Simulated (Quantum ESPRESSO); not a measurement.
# Fe3Ge: energy over the lowest, ferro +++ against volume, fitted and tested on a withheld row

System: Fe3Ge, 3 Fe and 1 Ge in the cell, space group Pm-3m. From the study “Fe3Ge: orders under volume”.

Method: PBE; plane waves with GBRV 1.5 PBE potentials (Quantum ESPRESSO 7.5). Settings shared by all rows: cutoff 544.23 eV, 8×8×8 k-mesh, fermi-dirac occupations, smearing width 0.05 eV.

Computed values, one withheld:

| volume (factor) | energy over the lowest, ferro +++ (meV an atom) |
| --- | --- |
| 0.92 | 30.99 |
| 0.96 | ? |
| 1 | 0.00 |
| 1.04 | 15.56 |
| 1.08 | 44.02 |

Q: Fit the rows given and predict the energy over the lowest, ferro +++ at volume = 0.96 factor.

**Law.** Energy against volume follows the Birch–Murnaghan form, which is a polynomial in the Eulerian strain: second order (which fixes B′ at 4), a parabola in t = (V/1)^(−2/3) − 1. In symbols, E = c0 + c1 t + c2 t², with energy over the lowest, ferro +++ in meV an atom.

**Fit.** Least squares on 4 rows gives c0 = 0.47918, c1 = -218.718 and c2 = 13142.8.

| volume (factor) | t | computed | fit | computed − fit |
| --- | --- | --- | --- | --- |
| 0.92 | 0.057162 | 30.99 | 30.921 | 0.069 |
| 1 | 0 | 0.00 | 0.479 | -0.479 |
| 1.04 | -0.025808 | 15.56 | 14.878 | 0.682 |
| 1.08 | -0.050013 | 44.02 | 44.293 | -0.273 |

The slope vanishes at t = 0.008321, so the minimum lies at V = 1 × (1 + t)^(−3/2) = 0.9876. That is the minimum of this magnetic state alone.

**Prediction.** At volume = 0.96 factor, t = 0.027588, so the law predicts 4.448 meV an atom. The computed value is 2.88 meV an atom, 1.568 below the prediction. The row lies between fitted rows, so this is an interpolation.

So the prediction fails: the law follows the fitted rows but not this one.

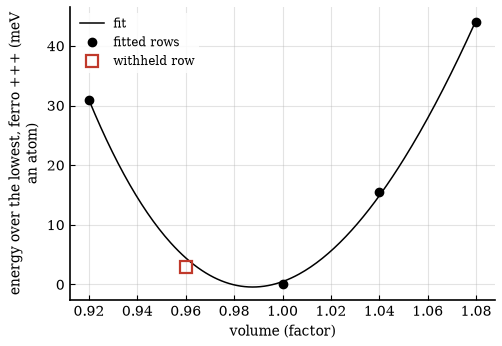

The rows, the fitted law and the withheld row.

Measured cost of this study's runs, whether or not they are used above (Quantum ESPRESSO's pw.x, SCF, Fe3Ge, 4 atoms, k-mesh 8×8×8, cutoff 544.2 eV), all on 2 MPI ranks of Intel Xeon Platinum 8488C (Sapphire Rapids), shared host:

| level | runs | wall time |
| --- | --- | --- |
| PBE, spin-polarised | 10 | 31 s to 1.8 min each |
| PBE | 5 | 17 to 20 s each |

[Hosts, paths, dates, database ids (printed as entryN), source tags and the programs' standing remarks are cut or masked in the printed files.]

[Where a cell is said to come from a database of computed structures, the database is the Materials Project.]
